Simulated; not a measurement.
Molecular dynamics, with input and output: C₃H₇NZn (part 1 of 3)

C₃H₇NZn, SMILES C=C[NH][Zn][CH3], computed with RKS BLYP-d3bj/6-31G*.

The geometry comes from this level: PBE0-D4/def2-TZVP. Figures and captions count atoms from 1; the log counts them from 0 in places.

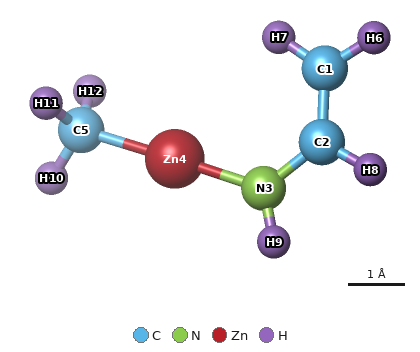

*The input geometry (ball-and-stick view, seen at an oblique angle; atoms are numbered from 1 in the order of the input). Sticks mark near contacts.*

Bond lengths as drawn: C–C 1.34 Å, C–H 1.08 to 1.09 Å, C–N 1.37 Å, C–Zn 1.92 Å, H–N 1.01 Å and N–Zn 1.84 Å.

Input file:
```yaml
crystal:
  periodic: [false, false, false]
  atoms:
    - {symbol: C, position_ang: [-1.959924, -0.026608, 1.098269]}
    - {symbol: C, position_ang: [-0.906580, -0.634174, 1.657199]}
    - {symbol: N, position_ang: [0.363371, -0.725972, 1.143534]}
    - {symbol: Zn, position_ang: [0.911653, -0.017650, -0.460215]}
    - {symbol: C, position_ang: [1.522041, 0.712154, -2.131956]}
    - {symbol: H, position_ang: [-2.918006, -0.017382, 1.597166]}
    - {symbol: H, position_ang: [-1.896631, 0.474300, 0.135079]}
    - {symbol: H, position_ang: [-1.046697, -1.115345, 2.624720]}
    - {symbol: H, position_ang: [0.997052, -1.231833, 1.738387]}
    - {symbol: H, position_ang: [2.613354, 0.741276, -2.168647]}
    - {symbol: H, position_ang: [1.168652, 0.109813, -2.971429]}
    - {symbol: H, position_ang: [1.151718, 1.731432, -2.262107]}
basis:
  gaussian: {orbitals: "6-31G*"}
hamiltonian: {xc: {name: BLYP}, dispersion: d3bj}
md: {timestep: 1 fs, n_steps: 50, ensemble: nvt_langevin, temperature: 500, initial_velocities: maxwell_boltzmann, friction: 0.01, seed: 392}
```

Hardware: 4 threads of Intel Xeon, 15 GiB of memory available, shared host.

Launched with:
```bash
dft run in.yaml --threads 4 --pin off --events-out ev --progress --plain --max-ram 10444MiB
```

The program's output:
```
Functional definition: BLYP
  name "BLYP"
  cite "Becke, Phys. Rev. A 38, 3098 (1988) doi:10.1103/PhysRevA.38.3098"
  cite "Lee, Yang & Parr, Phys. Rev. B 37, 785 (1988) doi:10.1103/PhysRevB.37.785"
  parameter beta = 0.0042
  parameter a = 0.04918
  parameter b = 0.132
  parameter c = 0.2533
  parameter d = 0.349
  exchange = b88_x(beta = beta)
  correlation = lyp_c(a = a, b = b, c = c, d = d)
1371 factors; their error is unknown
mean field evaluation 1: about -53103.1862 eV, gradient 1.1e2 eV
mean field evaluation 2: about -53016.6958 eV, gradient 2.0e2 eV
mean field evaluation 4: about -53124.0328 eV, gradient 2.5e1 eV
mean field evaluation 8: about -53125.5007 eV, gradient 4.6e-1 eV
mean field evaluation 16: about -53125.4279 eV, gradient 3.0e-4 eV
mean field -53125.42794605 eV, -1952.3234673089 hartree, gradient 3.0e-5 eV, S^2 0.000000; 0 other end points of the search recorded, 0 dependent functions left out
the calculation of the forces begins
reference -53125.42829748 eV, -1952.3234802237 hartree; 31, 31 occupied and 79, 79 virtual orbitals, 1371 factors
md step     0: t =     0.00 fs  T =   458.3 K  F+E_penalty+E_count = -53125.91864808 eV  E_kin = 0.710930 eV  (30 SCF iters)
these checks for a lower state are left out or cut short: starts, cluster_reference, orbital_swaps, neighbouring_geometries, increment
1371 factors; their error is unknown
mean field -53125.32927889 eV, -1952.3198413578 hartree, gradient 6.9e-6 eV, S^2 0.000000; 0 other end points of the search recorded, 0 dependent functions left out
the calculation of the forces begins
reference -53125.32963086 eV, -1952.3198542925 hartree; 31, 31 occupied and 79, 79 virtual orbitals, 1371 factors
md step     1: t =     1.00 fs  T =   428.3 K  F+E_penalty+E_count = -53125.81989240 eV  E_kin = 0.664278 eV  (32 SCF iters, 3 dispersion substeps)
[... from here on the SCF iterations and repeated set-up lines of each step are left out, up to the last step ...]
md step     2: t =     2.00 fs  T =   309.5 K  F+E_penalty+E_count = -53125.65056262 eV  E_kin = 0.480016 eV  (33 SCF iters, 3 dispersion substeps)
md step     3: t =     3.00 fs  T =   199.7 K  F+E_penalty+E_count = -53125.55203224 eV  E_kin = 0.309834 eV  (33 SCF iters, 3 dispersion substeps)
md step     4: t =     4.00 fs  T =   198.0 K  F+E_penalty+E_count = -53125.52547379 eV  E_kin = 0.307054 eV  (33 SCF iters, 3 dispersion substeps)
md step     5: t =     5.00 fs  T =   236.4 K  F+E_penalty+E_count = -53125.55171392 eV  E_kin = 0.366762 eV  (32 SCF iters, 3 dispersion substeps)
md step     6: t =     6.00 fs  T =   242.2 K  F+E_penalty+E_count = -53125.59308173 eV  E_kin = 0.375662 eV  (33 SCF iters, 3 dispersion substeps)
md step     7: t =     7.00 fs  T =   242.7 K  F+E_penalty+E_count = -53125.60493993 eV  E_kin = 0.376473 eV  (33 SCF iters, 3 dispersion substeps)
md step     8: t =     8.00 fs  T =   256.6 K  F+E_penalty+E_count = -53125.59331581 eV  E_kin = 0.397960 eV  (34 SCF iters, 3 dispersion substeps)
md step     9: t =     9.00 fs  T =   292.8 K  F+E_penalty+E_count = -53125.62824969 eV  E_kin = 0.454182 eV  (33 SCF iters, 3 dispersion substeps)
md step    10: t =    10.00 fs  T =   348.5 K  F+E_penalty+E_count = -53125.72191237 eV  E_kin = 0.540593 eV  (32 SCF iters, 3 dispersion substeps)
md step    11: t =    11.00 fs  T =   401.2 K  F+E_penalty+E_count = -53125.76393406 eV  E_kin = 0.622306 eV  (32 SCF iters, 3 dispersion substeps)
md step    12: t =    12.00 fs  T =   359.3 K  F+E_penalty+E_count = -53125.69150411 eV  E_kin = 0.557280 eV  (33 SCF iters, 3 dispersion substeps)
md step    13: t =    13.00 fs  T =   289.2 K  F+E_penalty+E_count = -53125.55712565 eV  E_kin = 0.448602 eV  (33 SCF iters, 3 dispersion substeps)
md step    14: t =    14.00 fs  T =   180.7 K  F+E_penalty+E_count = -53125.43112767 eV  E_kin = 0.280245 eV  (33 SCF iters, 3 dispersion substeps)
md step    15: t =    15.00 fs  T =   177.2 K  F+E_penalty+E_count = -53125.38776107 eV  E_kin = 0.274869 eV  (33 SCF iters, 3 dispersion substeps)
md step    16: t =    16.00 fs  T =   194.1 K  F+E_penalty+E_count = -53125.45247403 eV  E_kin = 0.301060 eV  (33 SCF iters, 3 dispersion substeps)
md step    17: t =    17.00 fs  T =   267.5 K  F+E_penalty+E_count = -53125.58511247 eV  E_kin = 0.414946 eV  (34 SCF iters, 3 dispersion substeps)
md step    18: t =    18.00 fs  T =   312.7 K  F+E_penalty+E_count = -53125.67953783 eV  E_kin = 0.485031 eV  (32 SCF iters, 3 dispersion substeps)
md step    19: t =    19.00 fs  T =   298.3 K  F+E_penalty+E_count = -53125.66908471 eV  E_kin = 0.462646 eV  (33 SCF iters, 3 dispersion substeps)
md step    20: t =    20.00 fs  T =   284.0 K  F+E_penalty+E_count = -53125.63982488 eV  E_kin = 0.440482 eV  (33 SCF iters, 3 dispersion substeps)
md step    21: t =    21.00 fs  T =   296.5 K  F+E_penalty+E_count = -53125.68561623 eV  E_kin = 0.459927 eV  (33 SCF iters, 3 dispersion substeps)
md step    22: t =    22.00 fs  T =   334.9 K  F+E_penalty+E_count = -53125.74830818 eV  E_kin = 0.519472 eV  (34 SCF iters, 3 dispersion substeps)
md step    23: t =    23.00 fs  T =   317.1 K  F+E_penalty+E_count = -53125.74640382 eV  E_kin = 0.491823 eV  (33 SCF iters, 3 dispersion substeps)
md step    24: t =    24.00 fs  T =   284.5 K  F+E_penalty+E_count = -53125.67640300 eV  E_kin = 0.441363 eV  (33 SCF iters, 3 dispersion substeps)
md step    25: t =    25.00 fs  T =   246.7 K  F+E_penalty+E_count = -53125.59225558 eV  E_kin = 0.382715 eV  (33 SCF iters, 3 dispersion substeps)
md step    26: t =    26.00 fs  T =   237.7 K  F+E_penalty+E_count = -53125.57130362 eV  E_kin = 0.368723 eV  (33 SCF iters, 3 dispersion substeps)
md step    27: t =    27.00 fs  T =   275.7 K  F+E_penalty+E_count = -53125.61973450 eV  E_kin = 0.427707 eV  (32 SCF iters, 3 dispersion substeps)
md step    28: t =    28.00 fs  T =   299.3 K  F+E_penalty+E_count = -53125.68714404 eV  E_kin = 0.464325 eV  (33 SCF iters, 3 dispersion substeps)
md step    29: t =    29.00 fs  T =   322.8 K  F+E_penalty+E_count = -53125.70402144 eV  E_kin = 0.500754 eV  (33 SCF iters, 3 dispersion substeps)
md step    30: t =    30.00 fs  T =   291.0 K  F+E_penalty+E_count = -53125.64045392 eV  E_kin = 0.451415 eV  (33 SCF iters, 3 dispersion substeps)
md step    31: t =    31.00 fs  T =   252.5 K  F+E_penalty+E_count = -53125.58679825 eV  E_kin = 0.391660 eV  (33 SCF iters, 3 dispersion substeps)
md step    32: t =    32.00 fs  T =   267.3 K  F+E_penalty+E_count = -53125.62101254 eV  E_kin = 0.414671 eV  (33 SCF iters, 3 dispersion substeps)
md step    33: t =    33.00 fs  T =   315.0 K  F+E_penalty+E_count = -53125.67915169 eV  E_kin = 0.488663 eV  (33 SCF iters, 3 dispersion substeps)
md step    34: t =    34.00 fs  T =   312.8 K  F+E_penalty+E_count = -53125.65791098 eV  E_kin = 0.485150 eV  (33 SCF iters, 3 dispersion substeps)
md step    35: t =    35.00 fs  T =   290.7 K  F+E_penalty+E_count = -53125.57084423 eV  E_kin = 0.450975 eV  (33 SCF iters, 3 dispersion substeps)
md step    36: t =    36.00 fs  T =   271.0 K  F+E_penalty+E_count = -53125.52973816 eV  E_kin = 0.420430 eV  (33 SCF iters, 3 dispersion substeps)
md step    37: t =    37.00 fs  T =   322.3 K  F+E_penalty+E_count = -53125.58537277 eV  E_kin = 0.499913 eV  (32 SCF iters, 3 dispersion substeps)
md step    38: t =    38.00 fs  T =   367.4 K  F+E_penalty+E_count = -53125.66839600 eV  E_kin = 0.569911 eV  (52 SCF iters, 3 dispersion substeps)
md step    39: t =    39.00 fs  T =   363.8 K  F+E_penalty+E_count = -53125.69605732 eV  E_kin = 0.564335 eV  (32 SCF iters, 3 dispersion substeps)
md step    40: t =    40.00 fs  T =   372.3 K  F+E_penalty+E_count = -53125.66373041 eV  E_kin = 0.577425 eV  (34 SCF iters, 3 dispersion substeps)
md step    41: t =    41.00 fs  T =   349.8 K  F+E_penalty+E_count = -53125.60421323 eV  E_kin = 0.542577 eV  (34 SCF iters, 3 dispersion substeps)
md step    42: t =    42.00 fs  T =   303.9 K  F+E_penalty+E_count = -53125.55007139 eV  E_kin = 0.471400 eV  (33 SCF iters, 3 dispersion substeps)
md step    43: t =    43.00 fs  T =   328.8 K  F+E_penalty+E_count = -53125.56199776 eV  E_kin = 0.509970 eV  (33 SCF iters, 3 dispersion substeps)
md step    44: t =    44.00 fs  T =   325.5 K  F+E_penalty+E_count = -53125.60246064 eV  E_kin = 0.504846 eV  (33 SCF iters, 3 dispersion substeps)
md step    45: t =    45.00 fs  T =   301.3 K  F+E_penalty+E_count = -53125.58508846 eV  E_kin = 0.467323 eV  (33 SCF iters, 3 dispersion substeps)
md step    46: t =    46.00 fs  T =   308.7 K  F+E_penalty+E_count = -53125.53071422 eV  E_kin = 0.478901 eV  (33 SCF iters, 3 dispersion substeps)
md step    47: t =    47.00 fs  T =   279.0 K  F+E_penalty+E_count = -53125.48665980 eV  E_kin = 0.432785 eV  (33 SCF iters, 3 dispersion substeps)
md step    48: t =    48.00 fs  T =   269.3 K  F+E_penalty+E_count = -53125.48637744 eV  E_kin = 0.417656 eV  (33 SCF iters, 3 dispersion substeps)
md step    49: t =    49.00 fs  T =   327.9 K  F+E_penalty+E_count = -53125.57001489 eV  E_kin = 0.508686 eV  (34 SCF iters, 3 dispersion substeps)
these checks for a lower state are left out or cut short: starts, cluster_reference, orbital_swaps, neighbouring_geometries, increment
1371 factors; their error is unknown
mean field evaluation 416: about -53125.2192 eV, gradient 2.3e-3 eV
mean field -53125.21921509 eV, -1952.3157965876 hartree, gradient 9.1e-6 eV, S^2 0.000000; 0 other end points of the search recorded, 0 dependent functions left out
the calculation of the forces begins
reference -53125.21956765 eV, -1952.3158095442 hartree; 31, 31 occupied and 79, 79 virtual orbitals, 1371 factors
1371 factors; their error is unknown
mean field -53125.21921509 eV, -1952.3157965876 hartree, gradient 2.2e-5 eV, S^2 0.000000; 1 other end points of the search recorded, 0 dependent functions left out
the calculation of the forces begins
reference -53125.21956765 eV, -1952.3158095442 hartree; 31, 31 occupied and 79, 79 virtual orbitals, 1371 factors
md step    50: t =    50.00 fs  T =   451.2 K  F+E_penalty+E_count = -53125.71047349 eV  E_kin = 0.699795 eV  (32 SCF iters, 3 dispersion substeps)
```

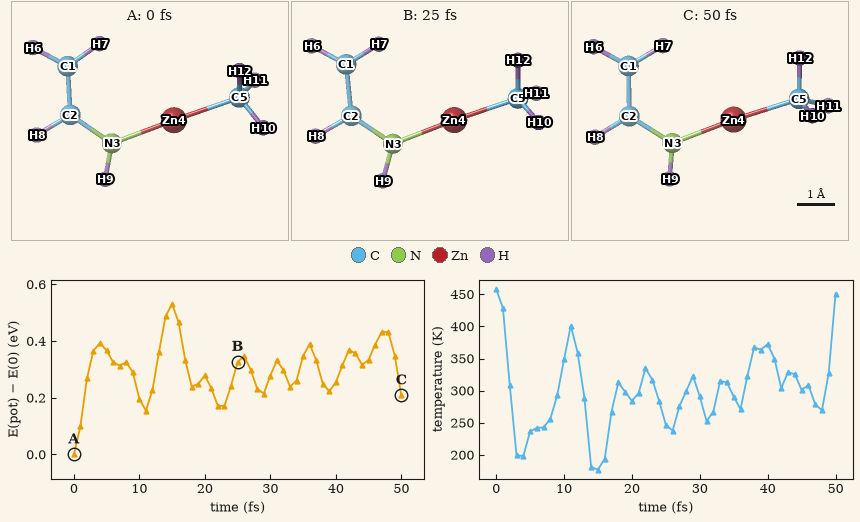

*Frames of the molecular dynamics (ball-and-stick, seen at a tilt) above the curves, on which the letters mark them.*

The trajectory kept here has 51 frames over 50 fs. The temperature starts at 458 K, ranges from 177 to 458 K and averages 310 K over the second half. The potential energy ends 0.208 eV above its first value. After an unweighted best fit of the last frame on the first, the root-mean-square displacement is 0.36 Å, and H10 has moved furthest (0.67 Å).

```
Total energy: -53125.71082606 eV, -1952.3338629575 hartree
Atom 0 at    -1.895758    -0.148368     0.941335 Å, force     0.585279    -0.922467     1.051298 eV/Å
Atom 1 at    -0.837101    -0.760749     1.575337 Å, force    -1.201708    -0.175076     0.000877 eV/Å
Atom 2 at     0.446718    -0.741921     1.053235 Å, force    -0.383153     0.358329    -0.553917 eV/Å
Atom 3 at     0.984996    -0.012382    -0.510429 Å, force     0.227136     0.379177    -0.618789 eV/Å
Atom 4 at     1.686542     0.886252    -2.061860 Å, force     0.237137     1.602443    -0.170270 eV/Å
Atom 5 at    -2.872554    -0.120904     1.427652 Å, force    -0.057089    -0.028824    -0.282303 eV/Å
Atom 6 at    -1.771995     0.220723    -0.078996 Å, force    -0.073151     0.364265    -0.006882 eV/Å
Atom 7 at    -1.007395    -1.395434     2.510664 Å, force     0.287441     1.031347    -0.850367 eV/Å
Atom 8 at     1.141663    -1.217701     1.571614 Å, force     0.819066    -0.864292     0.962150 eV/Å
Atom 9 at     2.461284     1.699402    -1.776479 Å, force    -0.802081    -1.160539    -0.203288 eV/Å
Atom 10 at     2.148986     0.255148    -2.851998 Å, force    -0.176150     0.105948     0.318959 eV/Å
Atom 11 at     0.872190     1.505793    -2.562827 Å, force     0.537274    -0.690311     0.352530 eV/Å
Dipole moment:     0.363168    -0.112907    -0.033433 e Å
```

Trajectory as extended XYZ (Å, eV, eV/Å), 38 of the 51 frames kept, from step=0 to step=50:
```
12
Properties=species:S:1:pos:R:3:forces:R:3 step=0 time_fs=0.0 energy=-53125.91865 temperature=458.3
C    -1.9599   -0.0266    1.0983   -0.5079   0.2638  -0.2174
C    -0.9066   -0.6342    1.6572   -0.2160  -0.1888   0.4689
N     0.3634   -0.7260    1.1435    0.6394   0.2832  -0.8708
Zn    0.9117   -0.0176   -0.4602    0.0092  -0.0085   0.0157
C     1.5220    0.7122   -2.1320   -0.2469  -0.2754   0.5968
H    -2.9180   -0.0174    1.5972   -0.3278   0.0317   0.1189
H    -1.8966    0.4743    0.1351    0.0313   0.1586  -0.3096
H    -1.0467   -1.1153    2.6247   -0.0116  -0.1605   0.3032
H     0.9971   -1.2318    1.7384    0.4564  -0.3006   0.3117
H     2.6134    0.7413   -2.1686    0.3367   0.0341  -0.0546
H     1.1687    0.1098   -2.9714   -0.0797  -0.1565  -0.2861
H     1.1517    1.7314   -2.2621   -0.0830   0.3189  -0.0768
12
Properties=species:S:1:pos:R:3:forces:R:3 step=1 time_fs=1.0 energy=-53125.81989 temperature=428.3
C    -1.9643   -0.0288    1.0993    0.3553  -0.1968   0.0689
C    -0.8941   -0.6464    1.6569   -1.7062   0.3133   0.5344
N     0.3622   -0.7236    1.1390    0.4248   0.4220  -1.1482
Zn    0.9108   -0.0164   -0.4600    0.0250   0.0518  -0.0607
C     1.5284    0.7115   -2.1307   -2.1264   0.8227   0.1059
H    -2.9105   -0.0036    1.6071   -0.5180  -0.0094   0.2225
H    -1.9077    0.4545    0.1300    0.0483   0.2331  -0.3925
H    -1.0686   -1.1211    2.6391    0.2782   0.0000  -0.1188
H     0.9748   -1.2016    1.7499    1.1541  -0.7104   0.7112
H     2.5903    0.7666   -2.1482    1.3273   0.0957  -0.1826
H     1.1624    0.0930   -2.9764    0.2042   0.1723   0.1189
H     1.1071    1.7730   -2.2771    0.5336  -1.1944   0.1409
12
Properties=species:S:1:pos:R:3:forces:R:3 step=3 time_fs=3.0 energy=-53125.55203 temperature=199.7
C    -1.9697   -0.0325    1.0995    0.9451  -0.6969   0.5086
C    -0.8727   -0.6682    1.6555   -4.0767   1.1342   0.6465
N     0.3615   -0.7182    1.1277    1.3557  -0.3501  -0.3102
Zn    0.9083   -0.0148   -0.4586    0.0988   0.1833  -0.2764
C     1.5327    0.7130   -2.1274   -3.0243   1.5198  -0.3728
H    -2.9122    0.0187    1.6371   -0.1395  -0.0922  -0.0066
H    -1.9318    0.4304    0.1117    0.0633   0.1679  -0.1679
H    -1.1057   -1.1256    2.6613    0.7762   0.1796  -0.7152
H     0.9672   -1.1587    1.7943    1.0301  -0.3869   0.1281
H     2.5889    0.8269   -2.1128    1.3209   0.1026  -0.3119
H     1.1633    0.0728   -2.9817    0.5675   0.5165   0.5165
H     1.0418    1.8139   -2.2994    1.0830  -2.2778   0.3612
12
Properties=species:S:1:pos:R:3:forces:R:3 step=4 time_fs=4.0 energy=-53125.52547 temperature=198.0
C    -1.9711   -0.0351    1.0987    0.9122  -0.7164   0.4938
C    -0.8665   -0.6767    1.6545   -4.6972   1.4029   0.5961
N     0.3619   -0.7164    1.1217    2.0280  -0.9036   0.5269
Zn    0.9077   -0.0144   -0.4578    0.1524   0.2424  -0.3967
C     1.5318    0.7166   -2.1267   -2.2136   1.5742  -0.2404
H    -2.9164    0.0211    1.6523    0.1540  -0.1172  -0.2172
H    -1.9414    0.4239    0.0964    0.0525   0.0300   0.1733
H    -1.1209   -1.1255    2.6646    0.9410   0.1848  -0.8161
H     0.9777   -1.1486    1.8181    0.5195   0.0227  -0.5593
H     2.6084    0.8549   -2.0986    0.4506  -0.0084  -0.3521
H     1.1725    0.0697   -2.9754    0.5951   0.4636   0.4271
H     1.0237    1.8031   -2.3028    1.1053  -2.1751   0.3646
```
